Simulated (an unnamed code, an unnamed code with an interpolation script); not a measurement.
# Cs2GeF6 (Fm-3m): quasiparticle bands by Wannier interpolation

Wanted: quasiparticle gap and band widths of Cs2GeF6 (Fm-3m) over the whole zone.

Calculated with the unnamed code; LDA, Wannier functions and G0W0, plane waves, PAW.

The database entry behind the starting cell is an old determination (1927), so it need not match the best structure at ambient conditions.

## Step 1: Set-up

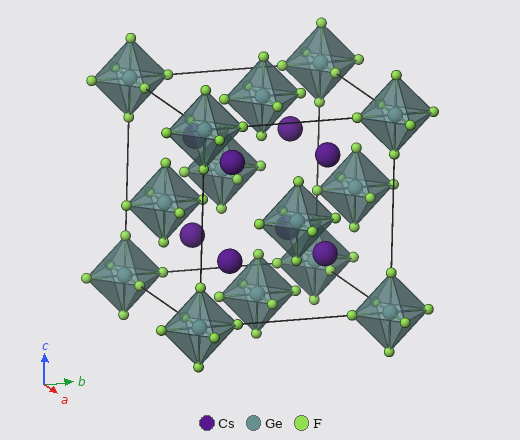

Start, viewed slightly off an axis; caesium purple, germanium teal, fluorine green. This picture shows the conventional cell, with its axes. Some periodic images of atoms are drawn too.

The cell and positions come from the Crystallography Open Database and are kept as given unless a step says otherwise. Spin-orbit coupling is left out unless a step names it.

## Step 2: LDA bands

Levels along a band path, at the cheap level, show where the edges lie and whether the meshes to come will hold them.

This step: DFT, LDA, plane waves, PAW; PAW set soft_1.

input.yaml

```yaml
crystal:
  lattice:
    - [0.0, 4.495, 4.495]
    - [4.495, 0.0, 4.495]
    - [4.495, 4.495, 0.0]
  atoms:
    - { symbol: Cs, position: [0.25, 0.25, 0.25] }
    - { symbol: Cs, position: [0.75, 0.75, 0.75] }
    - { symbol: Ge, position: [0.0, 0.0, 0.0] }
    - { symbol: F, position: [0.8, 0.2, 0.2] }
    - { symbol: F, position: [0.2, 0.8, 0.2] }
    - { symbol: F, position: [0.2, 0.8, 0.8] }
    - { symbol: F, position: [0.8, 0.2, 0.8] }
    - { symbol: F, position: [0.2, 0.2, 0.8] }
    - { symbol: F, position: [0.8, 0.8, 0.2] }
kpoints:
  mp_grid: { grid: [4, 4, 4] }
  band_path:
    path:
      - [[0.0, 0.0, 0.0], [0.5, 0.0, 0.5], [0.625, 0.25, 0.625]]
      - [[0.375, 0.375, 0.75], [0.0, 0.0, 0.0], [0.5, 0.5, 0.5], [0.5, 0.25, 0.75], [0.5, 0.0, 0.5]]
    npoints: 10
hamiltonian:
  xc: lda
  pseudopotentials: { kind: paw, paw: { folder: soft_1 }, xc_functional: pbe }
scf:
  occupations: { method: fermi_dirac, width: 0.02 }
  n_extra_bands: 96
output:
  eigenvalues: true
  forces: true
  stress: true
  fatbands: true
  write_density: true
  write_potential: true
  elf: true
  volumetric_format: npy
```

Started as:

```console
$ dft run input.yaml --threads 2 --pin off --max-ram 92160MiB --backend cuda --events-out ev --progress --plain --runs-dir out --devices 1 --max-vram 13GiB
```

Numbers of over 12 decimals in the logs are rounded to 6 here.

The program printed:

```text
scf.n_extra_bands = 96 over 37 filled bands (N_el = 74.0): the run solves 133 bands
GPUs: using 1 of 1 available (devices: 1).
Engine: dft, x86_64-unknown-linux-gnu
Pseudopotentials: kind: paw
Pseudopotential: Cs, paw, valence charge 9, recommended cutoff 420 eV (normal), soft_1/Cs.paw
Pseudopotential: Ge, paw, valence charge 14, recommended cutoff 420 eV (normal), soft_1/Ge.paw
Pseudopotential: F, paw, valence charge 7, recommended cutoff 420 eV (normal), soft_1/F.paw
Functional definition: SPW92
  exchange = slater_x
  correlation = pw_c
device memory: the entry about to start is reckoned to put 4.3 GiB on a device that reports 35.1 GiB free (of which the cap on the GPU budget leaves the run 13.0 GiB)
GPU FFT provider: cuFFT
GPU libraries: cuBLAS 13.8.2, cuFFT 12.4.0, cuSOLVER 12.3.4
Crystal: 9 atoms, lattice volume = 181.643 Å³
Basis set: ecut = 420 eV, 3527 PW (Γ)
Bands: 133, of which v1, the nominal top of the filled ones, is band 37 counted from 1 (36 counted from 0)
Symmetry: 48 space group operations
Space group: Fm-3m (ITA 225), of the structure as read, at distance tolerance 5.7e-5 Å
k-points: 8 of 64
Non-local potential: Cs, projectors of the file, l = 0: 3, l = 1: 2, l = 2: 2, l = 3: 2
Non-local potential: Ge, projectors of the file, l = 0: 2, l = 1: 2, l = 2: 3, l = 3: 1
Non-local potential: F, projectors of the file, l = 0: 2, l = 1: 2, l = 2: 1
PAW form: soft (Blöchl's): semilocal exchange-correlation on the pseudo side does not see the compensation charge
PAW frozen core: Cs, regenerated for the run's functional, and the local potential with it (the file was generated under x = pbe(κ = 0.804, μ = 0.219515), c = pbe(β = 0.066725))
PAW frozen core: Ge, regenerated for the run's functional, and the local potential with it (the file was generated under x = pbe(κ = 0.804, μ = 0.219515), c = pbe(β = 0.066725))
PAW frozen core: F, regenerated for the run's functional, and the local potential with it (the file was generated under x = pbe(κ = 0.804, μ = 0.219515), c = pbe(β = 0.066725))
PAW one-centre angular grid: Cs, 194 points (default); XC on 64 Gauss nodes
PAW one-centre angular grid: Ge, 590 points (default); XC on 64 Gauss nodes
PAW one-centre angular grid: F, 110 points (default); XC on 64 Gauss nodes
Initial density: superposition of atomic densities (chi_scale 0.1, normalization cell, long waves kept (reshape's long-wave potential 0.00 eV rms))
Initial wavefunctions: pseudopotential atomic-orbital guess
GPU buffer pool allocated for 91125 grid points (all kernels)
GPU transforms: local potential and band sums: pruned to the plane-wave sphere, on 45×45×45
Functional: x = slater, c = lda
SCF iter   1: F=—  HF=-20003.638194 eV  |F-HF|=—  |Δ(HF+E_count)|=         —  Δρ=1.14e-1  dr2=1.90e1  ethr=3.10e-3  ⟨swp⟩=5.1  Hψ=4827  notcnv=0  defer=601
preconditioner: auto → Resta (q_TF=auto, 2.349 Å⁻¹)  ε∞=1.6  [insulator: Δε(μ)=4.154 eV  Ē_g=27.471 eV  σ=0.020 eV  W_gap=1.00  n_scr=50 (ndim 8)  ℏωp=22.0 eV  f_vac=0.112  D(μ)=0.00/eV (n_scr^D=0)  ε∞_Penn≈1.6]
SCF iter   2: F=—  HF=-19997.753532 eV  |F-HF|=—  |Δ(HF+E_count)|=    5.88e0  Δρ=5.26e-2  dr2=2.77e0  ethr=3.10e-3  ⟨swp⟩=3.0  Hψ=1593  notcnv=0  defer=721
SCF iter   3: F=—  HF=-19996.904484 eV  |F-HF|=—  |Δ(HF+E_count)|=   8.49e-1  Δρ=1.69e-2  dr2=4.18e-1  ethr=3.10e-3  ⟨swp⟩=2.9  Hψ=1509  notcnv=0  defer=718
SCF iter   4: F=—  HF=-19996.726464 eV  |F-HF|=—  |Δ(HF+E_count)|=   1.78e-1  Δρ=2.95e-3  dr2=2.12e-2  ethr=5.65e-4  ⟨swp⟩=2.8  Hψ=1482  notcnv=0  defer=715
SCF iter   5: F=—  HF=-19996.721110 eV  |F-HF|=—  |Δ(HF+E_count)|=   5.35e-3  Δρ=6.19e-4  dr2=1.06e-3  ethr=2.87e-5  ⟨swp⟩=2.9  Hψ=705  notcnv=0  defer=715
SCF iter   6: F=—  HF=-19996.721168 eV  |F-HF|=—  |Δ(HF+E_count)|=   5.77e-5  Δρ=2.67e-4  dr2=1.13e-4  ethr=1.43e-6  ⟨swp⟩=2.4  Hψ=1012  notcnv=0  defer=714
SCF iter   7: F=—  HF=-19996.721049 eV  |F-HF|=—  |Δ(HF+E_count)|=   1.19e-4  Δρ=4.51e-5  dr2=7.52e-6  ethr=1.53e-7  ⟨swp⟩=2.0  Hψ=558  notcnv=0  defer=714
SCF iter   8: F=—  HF=-19996.721430 eV  |F-HF|=—  |Δ(HF+E_count)|=   3.81e-4  Δρ=1.11e-5  dr2=3.13e-7  ethr=1.02e-8  ⟨swp⟩=2.0  Hψ=674  notcnv=0  defer=714
SCF iter   9: F=-19996.721431 eV  HF=-19996.721431 eV  |F-HF|=7.55e-9  |Δ(HF+E_count)|=   8.56e-7  Δρ=1.35e-6  dr2=2.85e-9  ethr=1.35e-10  ⟨swp⟩=19.5  Hψ=10583  notcnv=0
SCF 1 converged in 9 iterations: F = -19996.721431 eV  dr2 = 2.85e-9
[...]
device memory: the entry about to start is reckoned to put 3.2 GiB on a device that reports 38.2 GiB free (of which the cap on the GPU budget leaves the run 13.0 GiB)
NSCF: frozen V_eff on 62 k-points
SCF converged after 9 iterations
Free energy (F): -19996.721431 eV
Harris-Foulkes:  -19996.721431 eV  (|F-HF|=7.55e-9)
Internal energy: -19996.721431 eV  (E = F + TS)
E sigma→0 (E₀):  -19996.721431 eV
Fermi energy:    3.588678 eV
--- Per-component energies (eV) ---
  E_band       = -591.032197
  E_kinetic    = 1562.457269
  E_local      = -9046.352264  (includes V_loc(G=0)·N_el)
  E_nonlocal   = 818.252210
  E_hartree    = 3889.019298
  E_xc         = -878.020236
  E_vxc        = -925.366962  (∫ρ·V_xc dr)
  E_paw        = -12891.074897  (= ΣΔE_a)
  E_vpaw       = -778.066274  (= ΣTr[D̂ρ^β])
  E_aug_tail   = 0.004163  (compensation charges beyond the density's cutoff)
  E_ewald      = -3454.135931
  E_core_change = 3.128956  (= ΣΔE_core)
  E_smearing   = -0.000000  (= −TS)
  E_closure    = 0.000000  (closes the sum)
  Σ components = -19996.721431   (vs F -19996.721431, Δ=0.00e0)
--- Forces (eV/Å), atoms counted from 1 ---
  atom   1  Cs     0.00000000     0.00000000     0.00000000
  atom   2  Cs     0.00000000    -0.00000000     0.00000000
  atom   3  Ge     0.00000000    -0.00000000    -0.00000000
  atom   4  F      0.13690958    -0.00000000     0.00000000
  atom   5  F      0.00000000     0.13690958     0.00000000
  atom   6  F     -0.13690958     0.00000000    -0.00000000
  atom   7  F     -0.00000000    -0.13690958     0.00000000
  atom   8  F      0.00000000    -0.00000000     0.13690958
  atom   9  F     -0.00000000    -0.00000000    -0.13690958
  max |Σ_I F_I| component: 1.94e-16 eV/Å
--- Stress (GPa, compression-positive) ---
       -1.523852      -0.000000       0.000000
       -0.000000      -1.523852      -0.000000
       -0.000000      -0.000000      -1.523852
  P = ⅓ Tr σ = -1.5239 GPa (-15.239 kbar)
--- Band table (eV; the first three rows and the last of 8) ---
  k-point 0: bands = [... 33 lower, -0.0794, 0.3927, 0.3927, 0.3927, 6.7056, 9.0616, 9.0616, 9.6668, ... 92 higher]
  k-point 1: bands = [... 33 lower, -0.0756, 0.3717, 0.3812, 0.3812, 7.2548, 9.4259, 9.4878, 9.4878, ... 92 higher]
  k-point 2: bands = [... 33 lower, -0.0480, 0.3495, 0.3657, 0.3657, 8.0292, 8.9996, 10.3190, 10.3190, ... 92 higher]
  k-point 7: bands = [... 33 lower, -0.1222, 0.3194, 0.3612, 0.3612, 8.3490, 9.5115, 9.7183, 9.7183, ... 92 higher]
```

Run time: 8.2 s. Hardware: 1 × NVIDIA H100 80GB HBM3 (shared by 6 runs) with 2 threads of AMD EPYC 7R13 (Zen 3), shared host; peak memory 1.1 GiB.

This step gave:

| Quantity | Value |
| --- | --- |
| pressure | -1.524 GPa |
| filled bands | 37 |
| gap | 6.313 eV |
| valence top at | Γ |
| conduction bottom at | Γ |
| least direct gap | 6.313 eV |

The gap is direct, at Γ.

The electronic bands at the labelled points (eV, zero at the top of the highest nominally filled band):

```tsv
point	band 34	band 35	band 36	band 37	band 38	band 39	band 40	band 41
Γ	-0.47	0.00	0.00	0.00	6.31	8.67	8.67	9.27
X	-0.43	-0.06	-0.06	-0.01	7.93	8.89	8.95	9.30
U	-0.45	-0.06	-0.06	-0.02	7.92	9.03	9.26	9.48
jump to K	-0.45	-0.06	-0.06	-0.02	7.92	9.03	9.26	9.48
Γ	-0.47	0.00	0.00	0.00	6.31	8.67	8.67	9.27
L	-0.44	-0.04	-0.03	-0.03	7.64	8.61	9.93	9.93
W	-0.51	-0.07	-0.03	-0.03	7.96	9.12	9.33	9.33
X	-0.43	-0.06	-0.06	-0.01	7.93	8.89	8.95	9.30
```

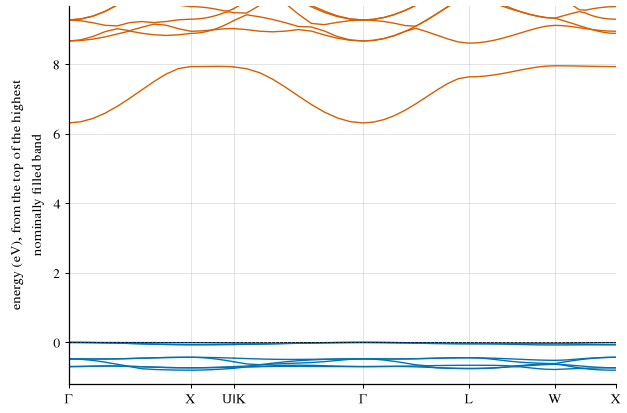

Electronic bands along the path; lines of filled and empty bands in two colours.

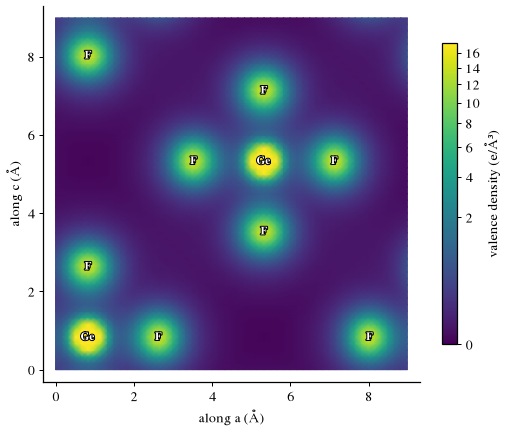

Valence density in the ac plane of the conventional cell at fractional y = 0.000, with atoms of Ge and F within 0.2 Å of it. It is the smooth field of the valence electrons, not physical close to the nuclei. The map starts off the cell's origin, so that atoms lie inside it. The colour scale is stretched toward low values.

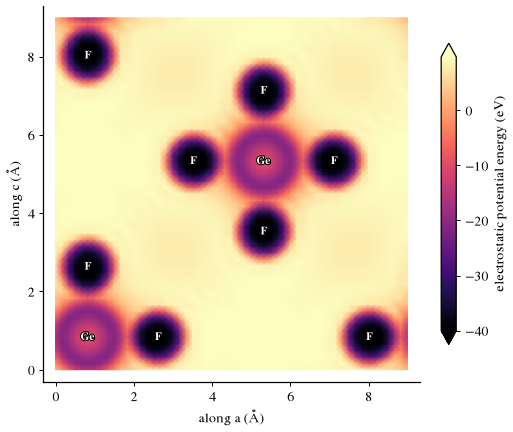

Electrostatic potential energy in the ac plane of the conventional cell at fractional y = 0.000, with atoms of Ge and F within 0.2 Å of it. With pseudopotentials it is smooth inside the atoms' cores, unlike the true potential. The map starts off the cell's origin, so that atoms lie inside it.

## Step 3: Wannier functions (Cs:6s Cs:5p F:2p Ge:4s) on 8×8×8

Localised functions give a small Hamiltonian that interpolates between mesh points at no cost.

This step: maximally localised Wannier functions, LDA, plane waves, PAW; PAW set soft_1.

input.yaml, the sections that differ from step 2:

```yaml
kpoints:
  mp_grid: { grid: [4, 4, 4] }
scf:
  occupations: { method: fixed }
  n_extra_bands: 96
output:
  wannier:
    kmesh: [8, 8, 8]
    projections:
      - { species: Cs, l: s, shell: 6 }
      - { species: Cs, l: p, shell: 5 }
      - { species: F, l: p, shell: 2 }
      - { species: Ge, l: s, shell: 4 }
    minimise: true
    write_hr: true
    seedname: w
    conv_tol: 1.0e-06
    max_iter: 20000
    stability_check: false
    disentanglement:
      window: [-4.08, 15.14]
      frozen_window: [-4.08, 9.01]
      conv_tol: 1.0e-08
# crystal, hamiltonian: as in step 2
```

The program printed:

```text
[...]
GPUs: using 1 of 1 available (devices: 1).
[...]
GPU FFT provider: cuFFT
GPU libraries: cuBLAS 13.8.2, cuFFT 12.4.0, cuSOLVER 12.3.4
Crystal: 9 atoms, lattice volume = 181.643 Å³
Basis set: ecut = 420 eV, 3527 PW (Γ)
Bands: 133, of which v1, the nominal top of the filled ones, is band 37 counted from 1 (36 counted from 0)
Symmetry: 48 space group operations
[...]
k-points: 8 of 64
[...]
GPU buffer pool allocated for 91125 grid points (all kernels)
[...]
SCF iter   1: F=—  HF=-20003.638233 eV  |F-HF|=—  |Δ(HF+E_count)|=         —  Δρ=1.14e-1  dr2=1.91e1  ethr=3.10e-3  ⟨swp⟩=4.1  Hψ=3829  notcnv=0  defer=737
[...]
SCF iter   9: F=-19996.721431 eV  HF=-19996.721431 eV  |F-HF|=7.93e-9  |Δ(HF+E_count)|=   8.31e-7  Δρ=1.38e-6  dr2=2.90e-9  ethr=1.35e-10  ⟨swp⟩=14.5  Hψ=9553  notcnv=0
SCF 1 converged in 9 iterations: F = -19996.721431 eV  dr2 = 2.90e-9
[...]
NSCF: frozen V_eff on 8 k-points
the band table was solved once the SCF had ended and its energy, with any forces and stress, was formed, with the checks that follow a solve (3744 applications of the Hamiltonian). They found nothing against the state; the energy, forces and stress were not computed again (output.eigenvalues in the input reference)
[...]
the Wannier pass solved 32 of the 512 points of its mesh, and has the states at the others by symmetry: states obtained by the crystal's operations at points that were solved too leave a residual of 3.32e-13 eV (read by the count's bands and the next), within 5.56e-6 eV
SCF converged after 9 iterations
Free energy (F): -19996.721431 eV
[...]
Internal energy: -19996.721431 eV  (E = F + TS)
E sigma→0 (E₀):  -19996.721431 eV
Fermi energy:    0.392729 eV
[...]
--- Band table (eV; the first three rows and the last of 8) ---
  k-point 0: bands = [... 33 lower, -0.0794, 0.3927, 0.3927, 0.3927, 6.7056, 9.0616, 9.0616, 9.6668, ... 92 higher]
  k-point 1: bands = [... 33 lower, -0.0756, 0.3717, 0.3812, 0.3812, 7.2548, 9.4259, 9.4878, 9.4878, ... 92 higher]
  k-point 2: bands = [... 33 lower, -0.0480, 0.3495, 0.3656, 0.3656, 8.0292, 8.9996, 10.3190, 10.3190, ... 92 higher]
  k-point 7: bands = [... 33 lower, -0.1222, 0.3194, 0.3612, 0.3612, 8.3490, 9.5115, 9.7183, 9.7183, ... 92 higher]
Wannier search: line search 1 of at most 20000: gauge-dependent spread (as the search counts it) 6.3686477 Å², largest recent change 2.0e0 Å² against conv_tol 1.0e-6 Å², 0 stops escaped
[...]
```

Elapsed: 34 s, on 1 × NVIDIA H100 80GB HBM3 (shared by 6 runs) with 2 threads; peak memory 2.2 GiB.

Numbers from this step:

* gauge-invariant spread: 51.33 Å²
* diagonal spread: 0.01968 Å²
* off-diagonal spread: 3.591 Å²
* total spread: 54.94 Å²
* least projectability: 0.002478
* localisation steps: 184
* disentanglement steps: 181
* r.m.s. interpolation error: 0.001074 eV
* r.m.s. error near the gap: 0.001357 eV

Near the gap the model misses directly solved bands by 1.4 meV r.m.s. and by 30 meV at most in the window tested. This tests the starting bands, not the corrections carried with them.

Wannier functions, by row:

```tsv
function	x (Å)	y (Å)	z (Å)	spread (Å²)	nearest atom	distance (Å)
1	2.248	2.248	2.248	8.232	Cs1	0
2	6.743	6.743	6.743	8.232	Cs2	0
3	2.247	2.248	2.247	1.479	Cs1	0
4	2.247	2.248	2.248	1.479	Cs1	0
5	2.247	2.247	2.248	1.479	Cs1	0
6	6.742	6.743	6.742	1.479	Cs2	0
7	6.742	6.743	6.743	1.479	Cs2	0
8	6.742	6.742	6.743	1.479	Cs2	0
9	1.766	4.495	4.495	0.591	F4	0.032
10	1.464	4.495	4.495	1.495	F4	0.334
11	1.766	4.495	4.495	0.591	F4	0.032
12	4.495	1.766	4.495	0.591	F5	0.032
13	4.495	1.766	4.495	0.591	F5	0.032
14	4.495	1.464	4.495	1.495	F5	0.334
15	7.224	4.495	4.495	0.591	F6	0.032
16	7.526	4.495	4.495	1.495	F6	0.334
17	7.224	4.495	4.495	0.591	F6	0.032
18	4.495	7.224	4.495	0.591	F7	0.032
19	4.495	7.224	4.495	0.591	F7	0.032
20	4.495	7.526	4.495	1.495	F7	0.334
21	4.495	4.495	1.464	1.495	F8	0.334
22	4.495	4.495	1.766	0.591	F8	0.032
23	4.495	4.495	1.766	0.591	F8	0.032
24	4.495	4.495	7.526	1.495	F9	0.334
25	4.495	4.495	7.224	0.591	F9	0.032
26	4.495	4.495	7.224	0.591	F9	0.032
27	0	0	0	13.54	Ge3	0
```

Frozen up to 8.61 eV; above it the model need not follow the bands. Electronic bands along the path, in eV, zero at the valence-band top:

```tsv
point	band 34	band 35	band 36	band 37	band 38	band 39	band 40	band 41
Γ	-0.47	0.00	0.00	0.00	6.31	9.66	12.44	14.01
X	-0.43	-0.06	-0.06	-0.01	7.93	9.19	10.01	10.25
U	-0.45	-0.06	-0.06	-0.02	7.92	9.61	10.13	10.63
jump to K	-0.45	-0.06	-0.06	-0.02	7.92	9.61	10.13	10.63
Γ	-0.47	0.00	0.00	0.00	6.31	9.66	12.44	14.01
L	-0.44	-0.04	-0.03	-0.03	7.64	8.61	10.55	11.32
W	-0.52	-0.07	-0.03	-0.03	7.96	9.86	9.86	10.69
X	-0.43	-0.06	-0.06	-0.01	7.93	9.19	10.01	10.25
```

The same for Kohn-Sham, solved directly:

(Unchanged from step 2.)

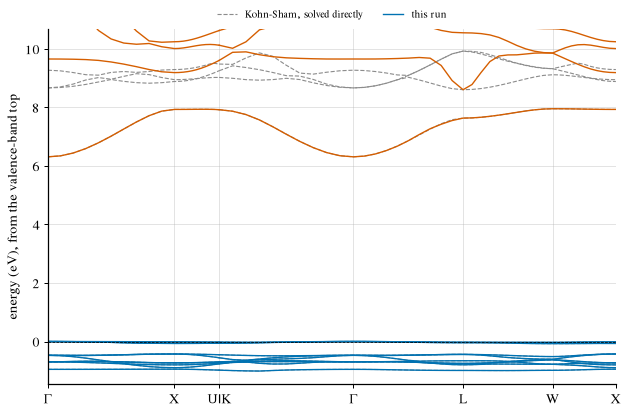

Electronic bands along the path; lines of filled and empty bands in two colours; dashed: Kohn-Sham, solved directly.

(Continued in part 2 of 2.)

[Paths, hosts, dates, memory and timing lines, banners, echoed tables and standing remarks are left out of the program output.]

[Logs are printed without paths, hosts, clocks, repeated set-up lines and the standing remarks that a program may print on its own settings, such as how far it seeks lower states.]

[Runs of the session that timed out or met a known fault of the program may be left out.]

[Hosts, paths, dates, database ids (printed as entryN), source tags and the programs' standing remarks are cut or masked in the printed files.]
